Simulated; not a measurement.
# SiHC: a trial structure relaxed, part 2 of 3

Aim: relax a trial structure of SiHC and see where it ends.

DFT PBE, scalar-relativistic, plane waves, PAW. Earlier steps stand in the parts before.

**4. A loose first relaxation**

Input file input.yaml:

```yaml
crystal:
  lattice:
    - [3.40282266, 0.0, 0.0]
    - [-1.70141133, 2.94693087, 0.0]
    - [0.0, 0.0, 3.37867534]
  atoms:
    - { symbol: Si, position: [0.66666667, 0.33333333, 0.5] }
    - { symbol: H, position: [0.33333333, 0.66666667, 0.0] }
    - { symbol: C, position: [0.0, 0.0, 0.0] }
basis:
  ecutwfc: 420
kpoints:
  mp_grid: { grid: [6, 6, 6] }
hamiltonian:
  xc: pbe
scf:
  occupations: { method: gaussian, width: 0.1 }
  lower_state_search: "off"
output:
  forces: true
  stress: true
  eigenvalues: true
relax:
  adjacent_minimum: "off"
  f_tol: 0.04
  max_steps: 70
  cell: { stress_tol: 0.4 }
```

Launch:

```console
$ dft run input.yaml --threads 1 --pin off --max-ram 2560MiB --backend cpu --events-out ev --progress --plain --runs-dir out
```

Output:

```text
Warning: RAYON_NUM_THREADS=1 ignored (pool sized by the plan → 1); use --threads N
Engine: dft, x86_64-unknown-linux-gnu
Pseudopotentials: kind: paw
Pseudopotential: Si, paw, valence charge 4, recommended cutoff 420 eV (normal), Si.paw
Pseudopotential: H, paw, valence charge 1, recommended cutoff 420 eV (normal), H.paw
Pseudopotential: C, paw, valence charge 4, recommended cutoff 420 eV (normal), C.paw
Functional definition: PBE
  parameter kappa = 0.804
  parameter beta = 0.06672455060314922
  exchange = pbe_x(kappa = kappa, mu = beta*pi^2/3)
  correlation = pbe_c(beta = beta)
Crystal: 3 atoms, lattice volume = 33.881 Å³
Basis set: ecut = 420 eV, 671 PW (Γ), exchange–correlation on 48×48×48 points (8 copies of the dense FFT grid, shifted against one another)
Bands: 9, of which v1, the nominal top of the filled ones, is band 5 counted from 1 (4 counted from 0)
Symmetry: 12 space group operations
Space group: P-6m2 (ITA 187), of the structure as read, at distance tolerance 3.2e-5 Å
k-points: 28 of 216 (time reversal used)
Non-local potential: Si, projectors of the file, l = 0: 2, l = 1: 2, l = 2: 2
Non-local potential: H, projectors of the file, l = 0: 2, l = 1: 1
Non-local potential: C, projectors of the file, l = 0: 2, l = 1: 2, l = 2: 1
PAW form: soft (Blöchl's): semilocal exchange-correlation on the pseudo side does not see the compensation charge
PAW one-centre angular grid: Si, 110 points (default); XC on 64 Gauss nodes
PAW one-centre angular grid: H, 110 points (default); XC on 64 Gauss nodes
PAW one-centre angular grid: C, 110 points (default); XC on 64 Gauss nodes
Initial density: superposition of atomic densities (neutral atoms: chi_scale 0, normalization atom), corrected by the library's trained network
Initial wavefunctions: pseudopotential atomic-orbital guess
Functional: x = pbe(κ = 0.804, μ = 0.2195149727645171), c = pbe(β = 0.06672455060314922)
SCF iter   1: F=—  HF=-896.726453 eV  |F-HF|=—  |Δ(HF+E_count)|=         —  Δρ=8.31e-3  dr2=3.39e-2  ethr=1.77e-3  ⟨swp⟩=5.5  Hψ=1801  notcnv=0
preconditioner: auto → none  [insulator: Δε(μ)=0.261 eV  Ē_g=8.877 eV  σ=0.100 eV  W_gap=0.92  n_scr=8 (ndim 8)  ℏωp=19.1 eV  f_vac=0.000  D(μ)=0.37/eV (n_scr^D=0)  ε∞_Penn≈5.6]
SCF iter   2: F=—  HF=-896.720062 eV  |F-HF|=—  |Δ(HF+E_count)|=   6.39e-3  Δρ=3.54e-3  dr2=5.56e-3  ethr=3.76e-4  ⟨swp⟩=1.0  Hψ=476  notcnv=0
SCF iter   3: F=—  HF=-896.719360 eV  |F-HF|=—  |Δ(HF+E_count)|=   7.02e-4  Δρ=4.86e-4  dr2=7.45e-5  ethr=6.18e-5  ⟨swp⟩=1.6  Hψ=286  notcnv=0
SCF iter   4: F=—  HF=-896.719374 eV  |F-HF|=—  |Δ(HF+E_count)|=   1.39e-5  Δρ=1.36e-4  dr2=9.72e-6  ethr=8.28e-7  ⟨swp⟩=2.3  Hψ=357  notcnv=0
SCF iter   5: F=—  HF=-896.719373 eV  |F-HF|=—  |Δ(HF+E_count)|=   7.99e-7  Δρ=2.89e-5  dr2=2.09e-7  ethr=1.08e-7  ⟨swp⟩=1.3  Hψ=265  notcnv=0
SCF iter   6: F=-896.719373 eV  HF=-896.719373 eV  |F-HF|=2.19e-9  |Δ(HF+E_count)|=   5.97e-8  Δρ=4.33e-6  dr2=3.50e-9  ethr=1.11e-9  ⟨swp⟩=5.5  Hψ=1201  notcnv=0
SCF 1 converged in 6 iterations: F = -896.719373 eV  dr2 = 3.50e-9
relax step   1: F+E_penalty+E_count = -896.71937309 eV  Δ(F+E_penalty+E_count) = +0.000e0 eV  max|allowed force component| = 2.467e-17 eV/Å  Δτ_max = 0.0000 Å  P = -27.064 GPa  Ω = 33.881 Å³  (6 SCF iters, dr2 threshold 1.00e-7 eV, accepted)
Crystal: 3 atoms, lattice volume = 29.251 Å³
Basis set: ecut = 420 eV, 587 PW (Γ), exchange–correlation on 48×48×48 points (8 copies of the dense FFT grid, shifted against one another)
Initial density: handed on by an earlier stage of this run
Initial wavefunctions: those handed on with the density
iter 1 solved again at ethr=8.89e-4 eV; its pass at ethr=3.10e-3 eV (dr2=8.00e-2 eV) is discarded
SCF iter   1: F=—  HF=-897.509526 eV  |F-HF|=—  |Δ(HF+E_count)|=         —  Δρ=1.31e-2  dr2=8.09e-2  ethr=8.89e-4  ⟨swp⟩=1.0  Hψ=2221  notcnv=0
preconditioner: auto → none  [insulator: Δε(μ)=0.121 eV  Ē_g=9.934 eV  σ=0.100 eV  W_gap=0.60  n_scr=2 (ndim 8)  ℏωp=20.6 eV  f_vac=0.000  D(μ)=1.01/eV (n_scr^D=8)  ε∞_Penn≈5.3]
SCF iter   2: F=—  HF=-897.496659 eV  |F-HF|=—  |Δ(HF+E_count)|=   1.29e-2  Δρ=5.63e-3  dr2=1.44e-2  ethr=8.89e-4  ⟨swp⟩=1.0  Hψ=252  notcnv=0
SCF iter   3: F=—  HF=-897.493795 eV  |F-HF|=—  |Δ(HF+E_count)|=   2.86e-3  Δρ=8.46e-4  dr2=2.44e-4  ethr=1.60e-4  ⟨swp⟩=1.4  Hψ=281  notcnv=0
SCF iter   4: F=—  HF=-897.493785 eV  |F-HF|=—  |Δ(HF+E_count)|=   9.22e-6  Δρ=1.46e-4  dr2=3.65e-6  ethr=2.71e-6  ⟨swp⟩=2.1  Hψ=339  notcnv=0
iter 5 did not close the SCF: its close was put off for the readings that it lacked (scf_convergence_deferred on its scf_iter line)
SCF iter   5: F=-897.493788 eV  HF=-897.493788 eV  |F-HF|=3.79e-8  |Δ(HF+E_count)|=   2.30e-6  Δρ=2.71e-5  dr2=1.94e-7  ethr=4.06e-8  ⟨swp⟩=2.4  Hψ=386  notcnv=0
SCF iter   6: F=-897.493788 eV  HF=-897.493788 eV  |F-HF|=1.51e-10  |Δ(HF+E_count)|=   4.16e-8  Δρ=2.70e-6  dr2=1.43e-9  ethr=2.15e-9  ⟨swp⟩=2.1  Hψ=894  notcnv=0
SCF 2 converged in 6 iterations: F = -897.493788 eV  dr2 = 1.43e-9
relax step   2: F+E_penalty+E_count = -897.49378777 eV  Δ(F+E_penalty+E_count) = -7.744e-1 eV  max|allowed force component| = 1.584e-16 eV/Å  Δτ_max = 0.0000 Å  P = -25.877 GPa  Ω = 29.251 Å³  energy of the carried Pulay correction = +5.399e-3 eV  (6 SCF iters, dr2 threshold 3.00e-7 eV, accepted)
Crystal: 3 atoms, lattice volume = 25.707 Å³
Basis set: ecut = 420 eV, 515 PW (Γ), exchange–correlation on 48×48×48 points (8 copies of the dense FFT grid, shifted against one another)
iter 1 solved again at ethr=1.12e-3 eV; its pass at ethr=3.10e-3 eV (dr2=1.00e-1 eV) is discarded
SCF iter   1: F=—  HF=-898.043142 eV  |F-HF|=—  |Δ(HF+E_count)|=         —  Δρ=1.61e-2  dr2=1.02e-1  ethr=1.12e-3  ⟨swp⟩=1.0  Hψ=2154  notcnv=0
preconditioner: auto → none  [insulator: Δε(μ)=0.136 eV  Ē_g=10.970 eV  σ=0.100 eV  W_gap=0.62  n_scr=2 (ndim 8)  ℏωp=22.0 eV  f_vac=0.000  D(μ)=0.66/eV (n_scr^D=2)  ε∞_Penn≈5.0]
SCF iter   2: F=—  HF=-898.024927 eV  |F-HF|=—  |Δ(HF+E_count)|=   1.82e-2  Δρ=5.70e-3  dr2=1.20e-2  ethr=1.12e-3  ⟨swp⟩=1.5  Hψ=269  notcnv=0
SCF iter   3: F=—  HF=-898.022528 eV  |F-HF|=—  |Δ(HF+E_count)|=   2.40e-3  Δρ=7.62e-4  dr2=1.48e-4  ethr=1.34e-4  ⟨swp⟩=1.4  Hψ=272  notcnv=0
SCF iter   4: F=—  HF=-898.022541 eV  |F-HF|=—  |Δ(HF+E_count)|=   1.27e-5  Δρ=1.65e-4  dr2=3.47e-6  ethr=1.64e-6  ⟨swp⟩=2.2  Hψ=349  notcnv=0
iter 5 did not close the SCF: its close was put off for the readings that it lacked (scf_convergence_deferred on its scf_iter line)
SCF iter   5: F=-898.022544 eV  HF=-898.022544 eV  |F-HF|=2.17e-8  |Δ(HF+E_count)|=   3.20e-6  Δρ=1.43e-5  dr2=2.00e-8  ethr=3.86e-8  ⟨swp⟩=2.3  Hψ=378  notcnv=0
SCF iter   6: F=-898.022544 eV  HF=-898.022544 eV  |F-HF|=1.15e-10  |Δ(HF+E_count)|=   2.47e-8  Δρ=1.60e-6  dr2=3.16e-10  ethr=2.22e-10  ⟨swp⟩=1.2  Hψ=797  notcnv=0
SCF 3 converged in 6 iterations: F = -898.022544 eV  dr2 = 3.16e-10
relax step   3: F+E_penalty+E_count = -898.02254387 eV  Δ(F+E_penalty+E_count) = -5.288e-1 eV  max|allowed force component| = 9.792e-17 eV/Å  Δτ_max = 0.0000 Å  P = -20.129 GPa  Ω = 25.707 Å³  energy of the carried Pulay correction = +1.011e-2 eV  (6 SCF iters, dr2 threshold 3.00e-7 eV, accepted)
Crystal: 3 atoms, lattice volume = 21.790 Å³
Basis set: ecut = 420 eV, 405 PW (Γ), exchange–correlation on 48×48×48 points (8 copies of the dense FFT grid, shifted against one another)
iter 1 solved again at ethr=2.36e-3 eV; its pass at ethr=3.10e-3 eV (dr2=2.12e-1 eV) is discarded
SCF iter   1: F=—  HF=-898.416456 eV  |F-HF|=—  |Δ(HF+E_count)|=         —  Δρ=2.66e-2  dr2=2.14e-1  ethr=2.36e-3  ⟨swp⟩=1.0  Hψ=2221  notcnv=0
preconditioner: auto → none  [insulator: Δε(μ)=0.217 eV  Ē_g=12.522 eV  σ=0.100 eV  W_gap=0.86  n_scr=2 (ndim 8)  ℏωp=23.9 eV  f_vac=0.000  D(μ)=0.48/eV (n_scr^D=0)  ε∞_Penn≈4.6]
SCF iter   2: F=—  HF=-898.366375 eV  |F-HF|=—  |Δ(HF+E_count)|=   5.01e-2  Δρ=7.69e-3  dr2=1.65e-2  ethr=2.36e-3  ⟨swp⟩=2.1  Hψ=355  notcnv=0
SCF iter   3: F=—  HF=-898.362605 eV  |F-HF|=—  |Δ(HF+E_count)|=   3.77e-3  Δρ=1.11e-3  dr2=1.51e-4  ethr=1.84e-4  ⟨swp⟩=1.7  Hψ=331  notcnv=0
SCF iter   4: F=—  HF=-898.362638 eV  |F-HF|=—  |Δ(HF+E_count)|=   3.32e-5  Δρ=2.49e-4  dr2=1.16e-5  ethr=1.68e-6  ⟨swp⟩=2.1  Hψ=371  notcnv=0
SCF iter   5: F=—  HF=-898.362639 eV  |F-HF|=—  |Δ(HF+E_count)|=   4.57e-7  Δρ=4.81e-5  dr2=7.23e-7  ethr=1.29e-7  ⟨swp⟩=2.1  Hψ=362  notcnv=0
SCF iter   6: F=-898.362638 eV  HF=-898.362638 eV  |F-HF|=7.57e-10  |Δ(HF+E_count)|=   1.45e-7  Δρ=4.91e-6  dr2=3.40e-9  ethr=3.33e-9  ⟨swp⟩=5.0  Hψ=1218  notcnv=0
SCF 4 converged in 6 iterations: F = -898.362638 eV  dr2 = 3.40e-9
relax step   4: F+E_penalty+E_count = -898.36263840 eV  Δ(F+E_penalty+E_count) = -3.401e-1 eV  max|allowed force component| = 6.139e-17 eV/Å  Δτ_max = 0.0000 Å  P = -6.100 GPa  Ω = 21.790 Å³  energy of the carried Pulay correction = +1.601e-2 eV  (6 SCF iters, dr2 threshold 3.00e-7 eV, accepted)
Crystal: 3 atoms, lattice volume = 20.372 Å³
iter 1 solved again at ethr=4.27e-4 eV; its pass at ethr=3.10e-3 eV (dr2=3.84e-2 eV) is discarded
SCF iter   1: F=—  HF=-898.365875 eV  |F-HF|=—  |Δ(HF+E_count)|=         —  Δρ=1.29e-2  dr2=4.07e-2  ethr=4.27e-4  ⟨swp⟩=1.0  Hψ=2154  notcnv=0
preconditioner: auto → none  [insulator: Δε(μ)=0.234 eV  Ē_g=13.149 eV  σ=0.100 eV  W_gap=0.75  n_scr=2 (ndim 8)  ℏωp=24.7 eV  f_vac=0.000  D(μ)=0.75/eV (n_scr^D=8)  ε∞_Penn≈4.5]
SCF iter   2: F=—  HF=-898.356478 eV  |F-HF|=—  |Δ(HF+E_count)|=   9.40e-3  Δρ=5.04e-3  dr2=6.00e-3  ethr=4.27e-4  ⟨swp⟩=1.1  Hψ=261  notcnv=0
SCF iter   3: F=—  HF=-898.355000 eV  |F-HF|=—  |Δ(HF+E_count)|=   1.48e-3  Δρ=8.50e-4  dr2=8.47e-5  ethr=6.67e-5  ⟨swp⟩=1.8  Hψ=310  notcnv=0
SCF iter   4: F=—  HF=-898.354998 eV  |F-HF|=—  |Δ(HF+E_count)|=   2.34e-6  Δρ=3.48e-4  dr2=2.48e-5  ethr=9.41e-7  ⟨swp⟩=2.4  Hψ=366  notcnv=0
SCF iter   5: F=—  HF=-898.354992 eV  |F-HF|=—  |Δ(HF+E_count)|=   5.10e-6  Δρ=1.51e-4  dr2=3.96e-6  ethr=2.76e-7  ⟨swp⟩=1.0  Hψ=252  notcnv=0
SCF iter   6: F=-898.354991 eV  HF=-898.354992 eV  |F-HF|=1.23e-7  |Δ(HF+E_count)|=   8.72e-7  Δρ=3.58e-5  dr2=1.96e-7  ethr=3.33e-9  ⟨swp⟩=3.2  Hψ=937  notcnv=0
SCF 5 converged in 6 iterations: F = -898.354991 eV  dr2 = 1.96e-7
relax step   5: F+E_penalty+E_count = -898.35499147 eV  Δ(F+E_penalty+E_count) = +7.647e-3 eV  max|allowed force component| = 9.869e-17 eV/Å  Δτ_max = 0.0000 Å  P = +4.473 GPa  Ω = 20.372 Å³  energy of the carried Pulay correction = +1.838e-2 eV  (6 SCF iters, dr2 threshold 3.00e-7 eV, rejected (line search))
Crystal: 3 atoms, lattice volume = 20.864 Å³
iter 1 solved again at ethr=6.23e-5 eV; its pass at ethr=3.10e-3 eV (dr2=5.61e-3 eV) is discarded
SCF iter   1: F=—  HF=-898.394210 eV  |F-HF|=—  |Δ(HF+E_count)|=         —  Δρ=4.91e-3  dr2=5.02e-3  ethr=6.23e-5  ⟨swp⟩=1.0  Hψ=2111  notcnv=0
preconditioner: auto → none  [metal: Δε(μ)=0.023 eV  Ē_g=12.895 eV  σ=0.100 eV  W_gap=0.13  n_scr=2 (ndim 8)  ℏωp=24.4 eV  f_vac=0.000  D(μ)=0.95/eV (n_scr^D=8)]
SCF iter   2: F=—  HF=-898.393177 eV  |F-HF|=—  |Δ(HF+E_count)|=   1.03e-3  Δρ=2.05e-3  dr2=7.61e-4  ethr=5.57e-5  ⟨swp⟩=1.0  Hψ=252  notcnv=0
SCF iter   3: F=—  HF=-898.393003 eV  |F-HF|=—  |Δ(HF+E_count)|=   1.75e-4  Δρ=2.10e-4  dr2=4.36e-6  ethr=8.45e-6  ⟨swp⟩=1.5  Hψ=287  notcnv=0
SCF iter   4: F=—  HF=-898.392999 eV  |F-HF|=—  |Δ(HF+E_count)|=   3.71e-6  Δρ=2.12e-5  dr2=5.95e-8  ethr=4.84e-8  ⟨swp⟩=2.3  Hψ=366  notcnv=0
SCF iter   5: F=—  HF=-898.393001 eV  |F-HF|=—  |Δ(HF+E_count)|=   2.03e-6  Δρ=4.25e-6  dr2=1.06e-9  ethr=6.61e-10  ⟨swp⟩=2.5  Hψ=385  notcnv=0
SCF iter   6: F=-898.393001 eV  HF=-898.393001 eV  |F-HF|=7.16e-12  |Δ(HF+E_count)|=  9.97e-10  Δρ=4.58e-7  dr2=2.79e-11  ethr=1.18e-11  ⟨swp⟩=1.8  Hψ=778  notcnv=0
SCF 6 converged in 6 iterations: F = -898.393001 eV  dr2 = 2.79e-11
relax step   6: F+E_penalty+E_count = -898.39300109 eV  Δ(F+E_penalty+E_count) = -3.036e-2 eV  max|allowed force component| = 1.108e-16 eV/Å  Δτ_max = 0.0000 Å  P = -0.235 GPa  Ω = 20.864 Å³  energy of the carried Pulay correction = +1.753e-2 eV  (6 SCF iters, accepted)
Crystal: 3 atoms, lattice volume = 20.801 Å³
iter 1 solved again at ethr=3.19e-6 eV; its pass at ethr=3.10e-3 eV (dr2=2.87e-4 eV) is discarded
SCF iter   1: F=—  HF=-898.395710 eV  |F-HF|=—  |Δ(HF+E_count)|=         —  Δρ=1.08e-3  dr2=2.90e-4  ethr=3.19e-6  ⟨swp⟩=2.3  Hψ=1973  notcnv=0
preconditioner: auto → none  [metal: Δε(μ)=0.067 eV  Ē_g=12.938 eV  σ=0.100 eV  W_gap=0.36  n_scr=2 (ndim 8)  ℏωp=24.4 eV  f_vac=0.000  D(μ)=0.85/eV (n_scr^D=8)]
SCF iter   2: F=—  HF=-898.395649 eV  |F-HF|=—  |Δ(HF+E_count)|=   6.04e-5  Δρ=4.22e-4  dr2=3.90e-5  ethr=3.19e-6  ⟨swp⟩=1.0  Hψ=255  notcnv=0
SCF iter   3: F=—  HF=-898.395640 eV  |F-HF|=—  |Δ(HF+E_count)|=   9.32e-6  Δρ=6.13e-5  dr2=5.13e-7  ethr=4.33e-7  ⟨swp⟩=1.2  Hψ=267  notcnv=0
iter 4 did not close the SCF: its close was put off for the readings that it lacked (scf_convergence_deferred on its scf_iter line)
SCF iter   4: F=-898.395640 eV  HF=-898.395640 eV  |F-HF|=5.64e-10  |Δ(HF+E_count)|=   6.97e-8  Δρ=8.89e-6  dr2=8.93e-9  ethr=5.70e-9  ⟨swp⟩=1.4  Hψ=291  notcnv=0
iter 5 did not close the SCF: its close was put off for the readings that it lacked (scf_convergence_deferred on its scf_iter line)
SCF iter   5: F=-898.395640 eV  HF=-898.395640 eV  |F-HF|=8.98e-12  |Δ(HF+E_count)|=   1.98e-9  Δρ=1.43e-6  dr2=2.41e-10  ethr=9.92e-11  ⟨swp⟩=2.3  Hψ=368  notcnv=0
SCF iter   6: F=-898.395640 eV  HF=-898.395640 eV  |F-HF|=4.66e-12  |Δ(HF+E_count)|=  5.84e-11  Δρ=2.04e-7  dr2=8.16e-12  ethr=2.68e-12  ⟨swp⟩=1.0  Hψ=730  notcnv=0
SCF 7 converged in 6 iterations: F = -898.395640 eV  dr2 = 8.16e-12
relax step   7: F+E_penalty+E_count = -898.39563976 eV  Δ(F+E_penalty+E_count) = -2.639e-3 eV  max|allowed force component| = 2.337e-16 eV/Å  Δτ_max = 0.0000 Å  P = +0.233 GPa  Ω = 20.801 Å³  energy of the carried Pulay correction = +1.764e-2 eV  (6 SCF iters, dr2 threshold 3.00e-7 eV, accepted)
Basis set: ecut = 420 eV, 405 PW (Γ), exchange–correlation on 40×40×40 points (8 copies of the dense FFT grid, shifted against one another)
Initial wavefunctions: pseudopotential atomic-orbital guess (no wavefunctions were taken with the density)
iter 1 solved again at ethr=1.40e-7 eV; its pass at ethr=3.10e-3 eV (dr2=1.26e-5 eV) is discarded
SCF iter   1: F=—  HF=-898.390593 eV  |F-HF|=—  |Δ(HF+E_count)|=         —  Δρ=6.04e-4  dr2=9.53e-6  ethr=1.40e-7  ⟨swp⟩=2.5  Hψ=2424  notcnv=0
preconditioner: auto → none  [metal: Δε(μ)=0.054 eV  Ē_g=12.938 eV  σ=0.100 eV  W_gap=0.29  n_scr=2 (ndim 8)  ℏωp=24.4 eV  f_vac=0.000  D(μ)=0.86/eV (n_scr^D=8)]
SCF iter   2: F=—  HF=-898.390631 eV  |F-HF|=—  |Δ(HF+E_count)|=   3.81e-5  Δρ=3.06e-4  dr2=2.11e-6  ethr=1.06e-7  ⟨swp⟩=2.0  Hψ=365  notcnv=0
SCF iter   3: F=—  HF=-898.390644 eV  |F-HF|=—  |Δ(HF+E_count)|=   1.23e-5  Δρ=1.74e-5  dr2=1.05e-8  ethr=2.35e-8  ⟨swp⟩=2.1  Hψ=371  notcnv=0
SCF iter   4: F=—  HF=-898.390646 eV  |F-HF|=—  |Δ(HF+E_count)|=   1.78e-6  Δρ=1.39e-6  dr2=2.66e-10  ethr=1.17e-10  ⟨swp⟩=2.4  Hψ=373  notcnv=0
iter 5 did not close the SCF: its close was put off for the readings that it lacked (scf_convergence_deferred on its scf_iter line)
SCF iter   5: F=-898.390646 eV  HF=-898.390646 eV  |F-HF|=1.59e-12  |Δ(HF+E_count)|=  7.05e-12  Δρ=1.72e-7  dr2=1.60e-12  ethr=2.95e-12  ⟨swp⟩=2.2  Hψ=364  notcnv=0
SCF iter   6: F=-898.390646 eV  HF=-898.390646 eV  |F-HF|=3.41e-13  |Δ(HF+E_count)|=  1.82e-12  Δρ=2.47e-8  dr2=3.50e-14  ethr=1.00e-12  ⟨swp⟩=1.0  Hψ=616  notcnv=0
SCF 8 converged in 6 iterations: F = -898.390646 eV  dr2 = 3.50e-14
relax step   8: F+E_penalty+E_count = -898.39064551 eV  Δ(F+E_penalty+E_count) = +4.994e-3 eV  max|allowed force component| = 1.844e-16 eV/Å  Δτ_max = 0.0000 Å  P = +0.009 GPa  Ω = 20.801 Å³  stress off target by 4.36e-2 GPa  SCF on the basis re-selected at this cell (its energy is not comparable with the rows above)  (6 SCF iters)
basis re-selected at this cell: Δ(F+E_penalty+E_count) = +4.994e-3 eV, ΔP = -0.224 GPa vs the last step (what re-selecting the basis moved, of the pressure what is left beyond the Pulay correction that the steps carried, after the strain that the cell walked since its last selection, with what the two solves' SCF thresholds leave and, on support functions, any second-order correction that the steps lacked; it is no measure of the basis error at this ecutwfc). The dense FFT grid was sized anew with the basis: this SCF ran on 20×20×20 points, the steps before it on 24×24×24, so part of this shift can come from that change (see relax.cell in the input reference). This SCF's stress stands 4.36e-2 GPa from its target on what of the cell is left free (relax.cell.stress_tol is 4.00e-1 GPa) and its largest allowed force component is 1.84e-16 eV/Å (relax.f_tol is 4.00e-2 eV/Å): within both
SCF converged after 6 iterations
Free energy (F): -898.390646 eV
Harris-Foulkes:  -898.390646 eV  (|F-HF|=3.41e-13)
Internal energy: -898.386331 eV  (E = F + TS)
E sigma→0 (E₀):  -898.388488 eV
Entropy (-TS):   -0.004314 eV (-1.438 meV/atom)
Fermi energy:    12.171703 eV
--- Per-component energies (eV) ---
  E_band       = 45.966784
  E_kinetic    = 144.162917
  E_local      = -60.657796  (includes V_loc(G=0)·N_el)
  E_nonlocal   = 52.327198
  E_hartree    = 19.259219
  E_xc         = -113.883070
  E_vxc        = -120.352350  (∫ρ·V_xc dr)
  E_paw        = -610.923801  (= ΣΔE_a)
  E_vpaw       = -8.030801  (= ΣTr[D̂ρ^β])
  E_aug_tail   = -0.000822  (compensation charges beyond the density's cutoff)
  E_ewald      = -328.670176
  E_smearing   = -0.004314  (= −TS)
  E_closure    = 0.000000  (closes the sum)
  Σ components = -898.390646   (vs F -898.390646, Δ=0.00e0)
--- Forces (eV/Å), atoms counted from 1 ---
  atom   1  Si     0.00000000    -0.00000000    -0.00000000
  atom   2  H      0.00000000    -0.00000000    -0.00000000
  atom   3  C     -0.00000000    -0.00000000    -0.00000000
  max |Σ_I F_I| component: 5.57e-16 eV/Å
--- Stress (GPa, compression-positive) ---
        0.035593      -0.000000       0.000000
       -0.000000       0.035593       0.000000
        0.000000       0.000000      -0.043564
  P = ⅓ Tr σ = 0.0092 GPa (0.092 kbar)
--- Band table (eV; the first three rows and the last of 28) ---
  k-point 0: bands = ["-5.9065", "9.4492", "11.1356", "11.1356", "12.6815", "14.4239", "17.5260", "17.5260", "18.5300"]
  k-point 1: bands = ["-5.4535", "6.0881", "11.4293", "11.4293", "14.6307", "15.9163", "17.9487", "17.9487", "19.2874"]
  k-point 2: bands = ["-4.1653", "2.2386", "12.1341", "12.1341", "15.4271", "17.9398", "19.0723", "19.0723", "20.0109"]
  k-point 27: bands = ["2.5121", "3.7868", "5.1221", "5.2530", "8.4981", "9.1312", "19.5175", "21.5725", "23.5384"]
--- Relaxed structure (7 steps of the walk, 6 accepted, 1 SCFs on fresh bases) ---
  F+E_penalty+E_count = -898.39064551 eV   max|allowed force component| = 1.844e-16 eV/Å   (the final SCF, on the basis selected at the relaxed cell)
  cell:  # Å, volume = 20.8009 Å³
    - [2.9227246741071227, 5.400864630817768e-34, 0.0]
    - [-1.4613623370535613, 2.5311538160443625, 0.0]
    - [0.0, 0.0, 2.811737285684124]
  atoms:
    - { symbol: Si, position: [0.6666666666666665, 0.3333333333333333, 0.5] }
    - { symbol: H, position: [0.3333333333333333, 0.6666666666666666, 0.0] }
    - { symbol: C, position: [1.1559324867809675e-34, -5.809222558676452e-35, 0.0] }
```

Wall time 12 s (1 thread of Intel Xeon at 2.70GHz, shared host); peak memory 0.32 GiB.

Relaxation path:

| step | E - E(step 1) (eV/cell) | largest force component (eV/Å) | pressure (GPa) | volume (Å³) |
| --- | --- | --- | --- | --- |
| 1 | 0.0000 | 0.0000 | -27.06 | 33.88 |
| 2 | -0.7744 | 0.0000 | -25.88 | 29.25 |
| 3 | -1.3032 | 0.0000 | -20.13 | 25.71 |
| 4 | -1.6433 | 0.0000 | -6.10 | 21.79 |
| 5 | -1.6356 | 0.0000 | 4.47 | 20.37 |
| 6 | -1.6736 | 0.0000 | -0.24 | 20.86 |
| 7 | -1.6763 | 0.0000 | 0.23 | 20.80 |
| 8 | -1.6713 | 0.0000 | 0.01 | 20.80 |

Step 1 is the start. Step 8 repeats the geometry before it on a plane-wave basis chosen anew for that cell, so its energy need not be comparable with the rows above. Step 5 was tried and not accepted.

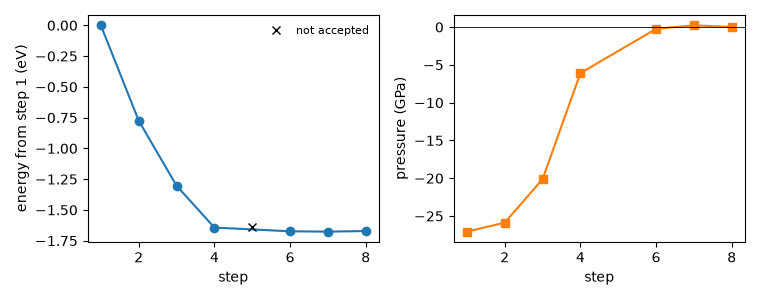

Energy and pressure along the relaxation.

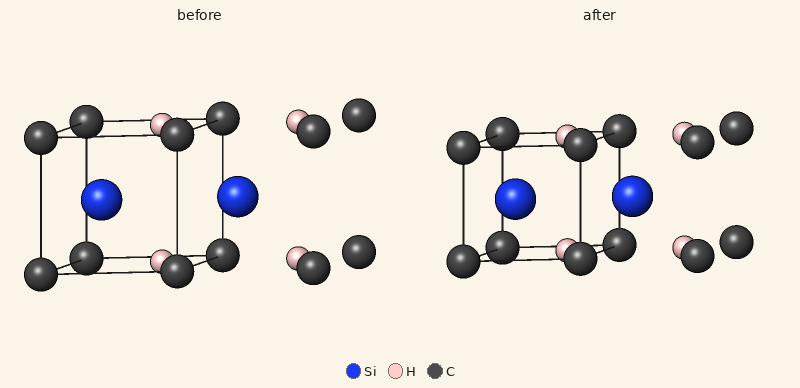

Before and after, at one scale.

|  | before | after | change |
| --- | --- | --- | --- |
| a (Å) | 3.403 | 2.923 | -14.1 % |
| b (Å) | 3.403 | 2.923 | -14.1 % |
| c (Å) | 3.379 | 2.812 | -16.8 % |
| volume (Å³/atom) | 11.29 | 6.93 | -38.6 % |
| shortest distance (Å) | 1.965 | 1.687 | -14.1 % |
| space group (0.01 Å) | P-6m2 | P-6m2 | same |

Forces and stress were held to the start's 12 operations: a distortion of lower symmetry was not tested.

(Continued in part 3 of 3.)
